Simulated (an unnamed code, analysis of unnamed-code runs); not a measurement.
## AlCl3 (C2/m):V_Cl (site 2), thermodynamic levels from a 96-atom cell

Aim: at which Fermi levels does V_Cl (site 2) in AlCl3 (C2/m) change its charge? The model is a cell of 96 host atoms with 1 Cl taken out.

Program: the unnamed code. Level of theory: place-levels on PBEsol runs: charge-transition levels and formation energies with image-charge correction and potential alignment at the atomic sites. Results are calculated unless marked as measured.

**1. Starting point**

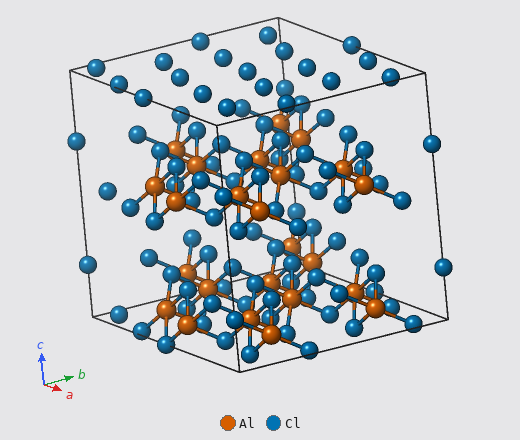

The cell as given, slightly off an axis (aluminium orange, chlorine blue). Bonds to atoms that aren't drawn are left out. Some periodic images of atoms are drawn too.

The cell holds 95 atoms: 24 Al and 71 Cl. Cell: a = 15.698 Å, b = 11.866 Å, c = 13.156 Å, α = 81.7°, β = 102.6°, γ = 79.1°. It derives from AlCl3 (space group C2/m). Nearest the centre at fractional (0.477, 0.702, 0.395): Al51 at 2.32 Å, Al57 at 2.32 Å, Cl93 at 3.14 Å, Cl14 at 3.30 Å, Cl16 at 3.30 Å, Cl39 at 3.30 Å, Cl41 at 3.30 Å, Cl75 at 3.41 Å.

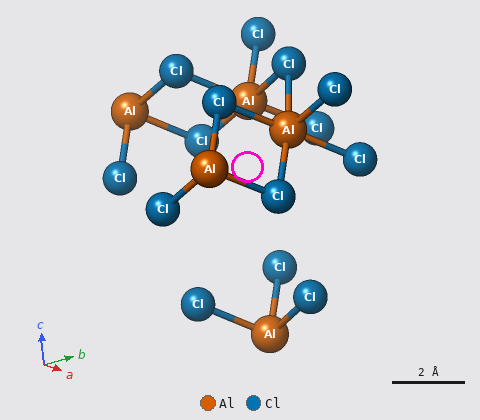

The atoms within 5 Å of the centre. A ring marks the centre wherever it is empty.

The host's dielectric constants go in as inputs: (3.40, 3.40, 3.03) for the electrons alone, (6.45, 6.46, 3.66) with the ions, computed on the host (DFPT, PBEsol, on the LDA cell), and a cell off the functional's own equilibrium shifts the ionic part.

The cell's shortest repeat is 11.9 Å.

**2. The runs of each charge state**

A transition level is the Fermi level at which two charge states cost the same, so each charge needs its own total energy, at its own relaxed structure.

Each atom starts 0.08 Å or so off its site in a random direction. Forces are taken at the zone centre alone. The cell holds 1 electron fewer than the neutral one, with a uniform background that keeps it neutral on the whole.

The sampling was tested on the host first: at the k-points planned (1x1x1 Gamma-centred) its energy lies 0.001 eV an atom from the dense-mesh value, under the bound of 0.02 eV set for this test; that bounds the host's error, not the defect's.

One state's input; the others differ in charge, spin, start and seed, and in occupations where the table says so.

qp1.relax_smeared/input.yaml

```yaml
crystal:
  lattice:
    - [11.86732138, 10.27623685, 0.00710038]
    - [-5.93366069, 10.27623685, -0.00355019]
    - [-1.9059097, 0.0, 6.29588]
  atoms:
    - { symbol: Al, position: [0.05554425, 0.11108849, 0.0] }
    - { symbol: Al, position: [0.05554425, 0.61108849, 0.0] }
    - { symbol: Al, position: [0.38887758, 0.27775516, 0.0] }
    - { symbol: Al, position: [0.38887758, 0.77775516, 0.0] }
    - { symbol: Al, position: [0.72221091, 0.44442182, 0.0] }
    - { symbol: Al, position: [0.72221091, 0.94442182, 0.0] }
    - { symbol: Al, position: [0.27778909, 0.05557818, 0.0] }
    - { symbol: Al, position: [0.27778909, 0.55557818, 0.0] }
    - { symbol: Al, position: [0.61112242, 0.22224484, 0.0] }
    - { symbol: Al, position: [0.61112242, 0.72224484, 0.0] }
    - { symbol: Al, position: [0.94445575, 0.38891151, 0.0] }
    - { symbol: Al, position: [0.94445575, 0.88891151, 0.0] }
    - { symbol: Cl, position: [0.2639311, 0.2360689, 0.78891446] }
    - { symbol: Cl, position: [0.2639311, 0.7360689, 0.78891446] }
    - { symbol: Cl, position: [0.59726443, 0.40273557, 0.78891446] }
    - { symbol: Cl, position: [0.59726443, 0.90273557, 0.78891446] }
    - { symbol: Cl, position: [0.93059776, 0.06940224, 0.78891446] }
    - { symbol: Cl, position: [0.93059776, 0.56940224, 0.78891446] }
    - { symbol: Cl, position: [0.06940224, 0.43059776, 0.21108554] }
    - { symbol: Cl, position: [0.06940224, 0.93059776, 0.21108554] }
    - { symbol: Cl, position: [0.40273557, 0.09726443, 0.21108554] }
    - { symbol: Cl, position: [0.40273557, 0.59726443, 0.21108554] }
    - { symbol: Cl, position: [0.7360689, 0.2639311, 0.21108554] }
    - { symbol: Cl, position: [0.7360689, 0.7639311, 0.21108554] }
    - { symbol: Cl, position: [0.30897185, 0.37068266, 0.21090902] }
    - { symbol: Cl, position: [0.30897185, 0.87068266, 0.21090902] }
    - { symbol: Cl, position: [0.64230518, 0.03734933, 0.21090902] }
    - { symbol: Cl, position: [0.64230518, 0.53734933, 0.21090902] }
    - { symbol: Cl, position: [0.97563851, 0.204016, 0.21090902] }
    - { symbol: Cl, position: [0.97563851, 0.704016, 0.21090902] }
    - { symbol: Cl, position: [0.14413116, 0.03552335, 0.78909098] }
    - { symbol: Cl, position: [0.14413116, 0.53552335, 0.78909098] }
    - { symbol: Cl, position: [0.47746449, 0.20219002, 0.78909098] }
    - { symbol: Cl, position: [0.47746449, 0.70219002, 0.78909098] }
    - { symbol: Cl, position: [0.81079783, 0.36885668, 0.78909098] }
    - { symbol: Cl, position: [0.81079783, 0.86885668, 0.78909098] }
    - { symbol: Cl, position: [0.02436149, 0.295984, 0.78909098] }
    - { symbol: Cl, position: [0.02436149, 0.795984, 0.78909098] }
    - { symbol: Cl, position: [0.35769482, 0.46265067, 0.78909098] }
    - { symbol: Cl, position: [0.35769482, 0.96265067, 0.78909098] }
    - { symbol: Cl, position: [0.69102815, 0.12931734, 0.78909098] }
    - { symbol: Cl, position: [0.69102815, 0.62931734, 0.78909098] }
    - { symbol: Cl, position: [0.18920217, 0.13114332, 0.21090902] }
    - { symbol: Cl, position: [0.18920217, 0.63114332, 0.21090902] }
    - { symbol: Cl, position: [0.52253551, 0.29780998, 0.21090902] }
    - { symbol: Cl, position: [0.52253551, 0.79780998, 0.21090902] }
    - { symbol: Cl, position: [0.85586884, 0.46447665, 0.21090902] }
    - { symbol: Cl, position: [0.85586884, 0.96447665, 0.21090902] }
  supercell: [1, 1, 2]
  defects: [{ vacancy: 33 }]
total_charge: 1
basis:
  ecutwfc: 420
  xc_grid: 2
hamiltonian:
  xc: pbesol
kpoints:
  mp_grid: { grid: [1, 1, 1] }
scf:
  occupations: { method: fermi_dirac, width: 0.01 }
  max_iter: 100
output:
  forces: true
  charged_corrections: { epsilon: [3.4, 3.4, 3.03], static_epsilon: [6.45, 6.46, 3.66] }
relax:
  f_tol: 0.01
  max_steps: 80
  random_displacement: { amplitude: 0.08, seed: 7 }
checkpoint:
  write: "../qp1.relax_smeared.run"
  compress: false
  write_wavefunctions: true
  write_every: 100000
```

Launch:

```bash
$ dft run input.yaml --threads 4 --pin off --max-ram 7536MiB --backend cpu --events-out ev --progress --plain --runs-dir out
```

The run of this state that the levels use, under PBEsol:

qp1.point/input.yaml

```yaml
crystal:
  checkpoint: "../qp1.relax_smeared.run"
  host: checkpoint
total_charge: 1
basis:
  ecutwfc: 420
  xc_grid: 2
hamiltonian:
  xc: pbesol
kpoints:
  mp_grid: { grid: [1, 1, 1] }
scf:
  occupations: { method: fermi_dirac, width: 0.01 }
  max_iter: 100
output:
  forces: true
  eigenvalues: true
  charged_corrections:
    epsilon: [3.4, 3.4, 3.03]
    static_epsilon: [6.45, 6.46, 3.66]
    defect_position: [0.477464, 0.70219, 0.394545]
  eigenstates: { localisation: true }
  populations: true
  band_densities: [{ bands: [v1, v1] }, { bands: [c1, c1] }]
  write_density: true
  write_potential: true
  volumetric_format: npy
  elf: true
checkpoint:
  read: "../qp1.relax_smeared.run"
  write: "../qp1.point.run"
  compress: false
  write_wavefunctions: false
  write_every: 100000
```

Relaxations under PBEsol at the zone centre alone; times on 4 threads of Arm Neoverse V1, shared host:

```tsv
charge	moment (μB)	occupations	outcome	steps	largest displacement against the far atoms (Å)	time
+1	0	fermi-dirac	converged	6	0.40	2.1 min
0	1	fermi-dirac	converged	8	0.30	5.6 min
```

Single points under PBEsol at the zone centre alone; times on 4 threads of Arm Neoverse V1, shared host:

```tsv
charge	moment (μB)	occupations	outcome	time
+1	0	fermi-dirac	converged	26 s
0	1	fermi-dirac	converged	61 s
```

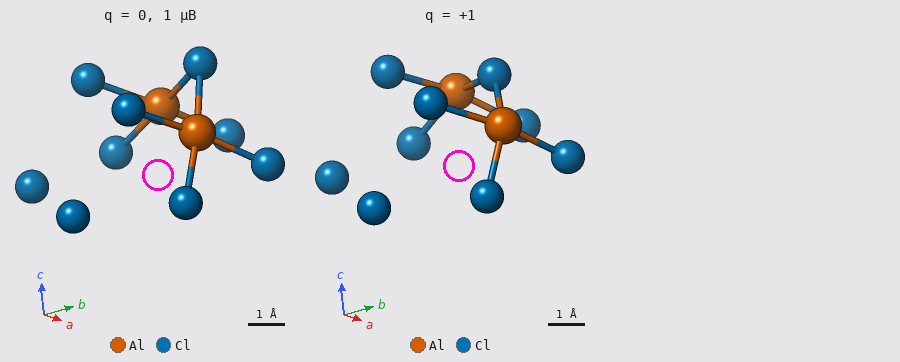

The structures near the centre after relaxation with PBEsol, by charge. A ring marks the centre wherever it is empty. Bonds to atoms that aren't drawn are left out.

Distances (Å) from the ideal centre to the nearest atoms after relaxation with PBEsol:

```tsv
charge	moment (μB)	1.	2.	3.	4.	5.	6.
0	1	Al 2.32	Al 2.33	Cl 3.04	Cl 3.04	Cl 3.25	Cl 3.26
+1	0	Al 2.69	Al 2.70	Cl 2.80	Cl 3.18	Cl 3.20	Cl 3.27
```

**3. Levels against the band edges, PBEsol**

A charged cell interacts with its images and the background, and its potential has another zero than the host's. place-levels removes the first by a point-charge model, screened by the static dielectric constant since the ions have relaxed around the charge, and the second by comparing potentials at atoms far from the defect.

The host is a run of the defect-free crystal in the same cutoffs, grids and k-points, so that basis and sampling errors cancel in part in the differences. Its band edges come from a run of the primitive cell that searches the zone for them. The host is run in a cell of 24 atoms on a matching mesh. Chemical potentials are energies per atom of Cl (Cl2 molecule), run with the same functional and cutoff.

levels.point.yaml

```yaml
host:
  run: host.point.run
  levels_from: { run: edges.point.run }
states: [qp1.point.run, q0_M1.point.run]
geometry_from:
  qp1.point.run: qp1.relax_smeared.run
  q0_M1.point.run: q0_M1.relax_smeared.run
  host.point.run: host.relax.run
chemical_potentials:
  Cl:
    energy: -1060.711994
    dataset: "<sha256 of the dataset>"
epsilon: [3.4, 3.4, 3.03]
static_epsilon: [6.45, 6.46, 3.66]
vertical:
  - { from: qp1.point.run, to: qp1.point_neutral.run }
```

Launch:

```bash
$ dft place-levels levels.point.yaml -- --threads 4 --pin off --max-ram 7536MiB
```

Numbers of over 12 decimals in the logs are rounded to 6 here.

The program printed:

```text
[... repeated set-up lines and file paths are left out, and long positions are rounded to six places ...]
(+1/0) 3.599 eV above the valence edge, 1.714 eV under the conduction edge
formation energy of charge +1: +0.347 eV with the Fermi level at the valence edge
formation energy of charge 0: +3.946 eV with the Fermi level at the valence edge
vertical +1 to 0: no energy, since no alignment is typed
  the change from vertical[0].from (qp1.point.run) to vertical[0].to (qp1.point_neutral.run): by its potential at epsilon [3.4, 3.4, 3.03] it stands at 0.497 0.737 0.492, with an rms radius of about 3.3 Å (2.7 1.9 0.0 Å across the planes of the cell's [...]
  edges by pbesol of host.levels_from (edges.point.run), its mesh sampled to repeats of 32.89 Å (the valence edge -0.002 eV and the conduction edge -0.037 eV from those of the host's own run), gap 5.313 eV; the host is sampled to repeats of 11.87 Å
  the defect's cells are sampled to repeats of 11.87 Å, like sampling
  charge +1: -88055.2315 eV with its correction of +0.184 eV, at epsilon [6.45, 6.46, 3.66], aligned at sites: -0.0966 eV, mean over 64 atomic sites at or beyond 5.93 Å from the defect at [0.4775, 0.7022, 0.3945], with -0.009594 for the charge's moments and [...]
  charge 0: +0.000 eV for its dipole among its images, +0.000 omitted
  of states[0] (qp1.point.run): it parts from the run at its places by a charge that spreads by about 2.7 Å along one vector (2.6 Å or more is wide), by its potential at epsilon [3.4, 3.4, 3.03], taken for that of held ions (one typed too small widens it), [...]
  of states[1] (q0_M1.point.run): its only k-point is the zone centre, where a defect's energies can be off by tenths of an eV or more: see "From the zone centre to a mesh" in the quickstart; stability_check_not_made
  of vertical[0].from (qp1.point.run): its only k-point is the zone centre, where a defect's energies can be off by tenths of an eV or more: see "From the zone centre to a mesh" in the quickstart; [...]
  of vertical[0].to (qp1.point_neutral.run): its only k-point is the zone centre, where a defect's energies can be off by tenths of an eV or more: see "From the zone centre to a mesh" in the quickstart; [...]
```

The job ended after 0.29 s (4 threads of Arm Neoverse V1, shared host).

Levels between the charges placed, in eV above the valence top:

```tsv
	gap (eV)	(+1/0)
PBEsol	5.31	3.60
```

Corrections by state:

```tsv
charge	moment (μB)	image terms and alignment (eV)	band filling (eV)	ε used	over the lowest of its charge, as the program ranks them, band filling apart (eV)
+1	0.0	0.184	-	principal values (3.66, 6.45, 6.46)	0.000
0	1.0	0.000	-	-	0.000
```

The charged structures listed were also run neutral, and place-levels reads from each pair, by the potential or the spins, how wide the charge is by which they differ; that can be the carrier of either run.

```tsv
charge	rms radius (Å)	spread where it is widest against the cell (Å)	wide from (Å)	reading
+1	3.3	2.72	2.58	wide
```

The neutral runs of these pairs need not share the spin of the lowest neutral state, and very wide values only mean spread over the cell.

From the program's caveats on the states, each cut to its opening words:

- charge +1: it parts from the run at its places by a charge that spreads by about 2.7 Å along one vector (2.6 Å or more is wide), by its potential at epsilon [3.4, 3.4, [...]
- charge +1, 0 (1 μB): its only k-point is the zone centre, where a defect's energies can be off by tenths of an eV or more
- charge +1: its displacements don't fall off away from the defect: farther atoms stand 0.02 Å off the host's places
- charge 0 (1 μB): flagged: stability check not made

The host's formation energy from the elements is -1.610 eV per atom; it sets how far the chemical potentials can move.

Limit set by the element alone; other compounds of these elements are not counted. Chemical potentials from the elements' reference states: Al 0.00 eV, Cl -2.15 eV. Formation energy by charge state (Al-rich; gap 5.31 eV):

```tsv
charge	at valence top (eV)	at conduction bottom (eV)	correction included (eV)
+1	-1.80	3.51	0.18
0	1.80	1.80	0.00
```

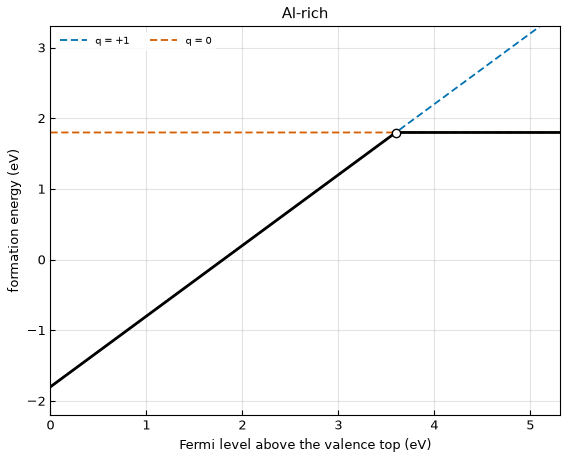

Formation energy against Fermi level; the thick line follows the lowest charge state and circles mark the transition levels.

Limit set by the element alone; other compounds of these elements are not counted. Chemical potentials from the elements' reference states: Cl 0.00 eV, Al -6.44 eV. Formation energy by charge state (Cl-rich; gap 5.31 eV):

```tsv
charge	at valence top (eV)	at conduction bottom (eV)	correction included (eV)
+1	0.35	5.66	0.18
0	3.95	3.95	0.00
```

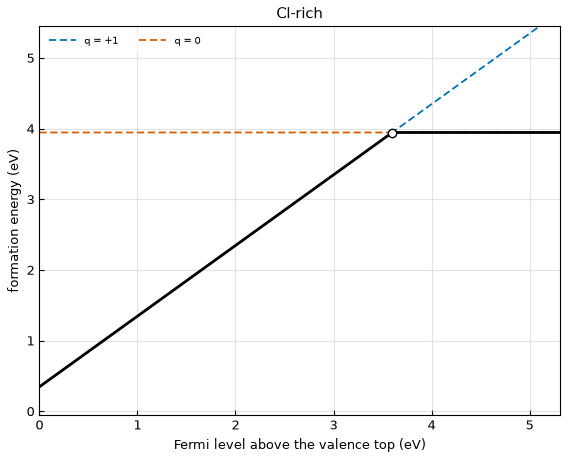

Formation energy against Fermi level; the thick line follows the lowest charge state and circles mark the transition levels.

**4. Results**

| Item | Value |
| --- | --- |
| gap of the host | 5.31 eV (PBEsol) |
| level (plus 1/0) | 3.60 eV above the valence top |
| lowest of the charges placed, just above the valence top (0.02 eV) | +1 |
| lowest of the charges placed, just below the conduction bottom (0.02 eV) | 0 |
| lowest formation energy at mid-gap of the charges run, Al-rich | 0.86 eV |
| lowest formation energy at mid-gap of the charges run, Cl-rich | 3.00 eV |

Of the charges placed (0 and +1), the lowest changes at 3.60 eV (+1/0) above the valence top, in a gap of 5.31 eV. Charges above +1 and below 0 were not placed, so these runs say nothing of levels that involve them. States placed: +1 at 0 μB; 0 at 1 μB. Other spin states or structures, where not listed, weren't placed. What this leaves open: sampling at the zone centre alone can move energies of charged and open-shell states by tenths of an eV or more in cells of this size; PBEsol makes the gap too small and tends to spread out bound carriers; where a gas molecule sets a chemical potential or the host's formation energy, its binding is uncorrected.

[Logs are printed without paths, hosts, clocks, repeated set-up lines and the standing remarks that a program may print on its own settings, such as how far it seeks lower states.]

[Hosts, paths, dates, database ids (printed as entryN), source tags and the programs' standing remarks are cut or masked in the printed files.]

[Where a table of states has a column of steps, it counts the stored structures, which are thinned; the runs took as many ionic steps or more.]

[A defect's name tells the site on which it was built; relaxed atoms can leave that site.]

[For some hosts the program warned that the k-mesh of the response run may be too coarse for force constants and the static dielectric constant; such warnings are not shown here.]
